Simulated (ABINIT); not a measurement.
Ca2Pb (Fm-3m), treated twice.

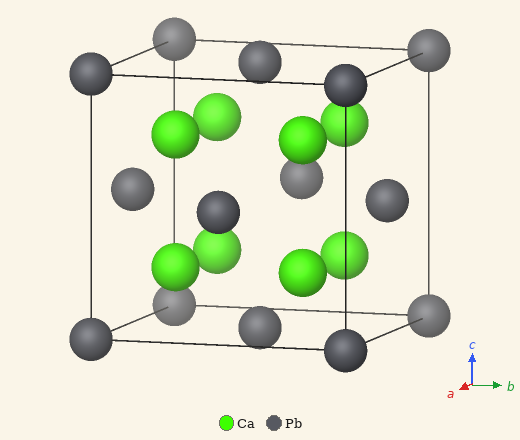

The structure (calcium green, lead dark grey). Some periodic images of atoms are drawn too.

```
Ca Pb
1.0
     0.00000    3.80157    3.80157
     3.80157    0.00000    3.80157
     3.80157    3.80157    0.00000
Ca Pb
2 1
Direct
  0.75000 0.75000 0.75000
  0.25000 0.25000 0.25000
  0.00000 0.00000 0.00000
```

The cell and positions are those that the Materials Project relaxed with its own functionals (PBE, PBE+U or r2SCAN), kept fixed. Spin-orbit coupling is left out unless a run names it.

The first (ABINIT, G0W0 on LDA, norm-conserving files, 2×2×2 mesh, 99 bands, screening to 122.5 eV, Godby-Needs plasmon pole) moved the gap on the mesh from 0.67 eV to 1.22 eV.

Q: What gap does the second give (ABINIT, G0W0 on LDA, norm-conserving files, 2×2×2 mesh, 99 bands, screening to 122.5 eV, Hybertsen-Louie plasmon pole)?

1.12 eV, that is −0.10 eV from the first. These two treatments agree here; that need not hold for other pole counts or grids.

The 2×2×2 mesh is coarse for this cell, which bears on the long-range parts of exchange and screening.

Where an edge is built on 6p states of lead, bismuth or thallium, scalar-relativistic gaps usually stand too wide, by a few tenths to over one eV.

Measured cost of this study's runs, whether or not they are used above (ABINIT, LDA, Ca2Pb, 3 atoms, k-mesh 2×2×2, cutoff 30 Ha), all on 1 thread of Arm Neoverse V1, shared host:

| run | bands | screening cutoff | frequencies | runs | wall time |
| --- | --- | --- | --- | --- | --- |
| states at fixed density | 107 | – | – | 1 | 75 s |
| screening | 99 | 4.5 Ha | plasmon pole | 1 | 25 s |
| G0W0 self-energy | 99 | 4.5 Ha | plasmon pole | 2 | 33 s each |

Each time is that of one step. Some steps read the files of earlier runs, which need not all be listed here.

[Paths, hosts, dates, memory and timing lines, banners, echoed tables and standing remarks are left out of the program output.]

[Logs are printed without paths, hosts, clocks, repeated set-up lines and the standing remarks that a program may print on its own settings, such as how far it seeks lower states.]

[Runs of the session that timed out or met a known fault of the program may be left out.]

[Hosts, paths, dates, database ids (printed as entryN), source tags and the programs' standing remarks are cut or masked in the printed files.]

[G0W0 gaps are taken among the corrected bands and points alone; a level outside them can change the order at an edge.]

[Where the unnamed code stands beside ABINIT at settings called matched, ABINIT's density can come from a denser mesh and the files from another edition; pairs whose starting gaps differed by over 0.03 eV were left out, so agreement reads better than it is.]
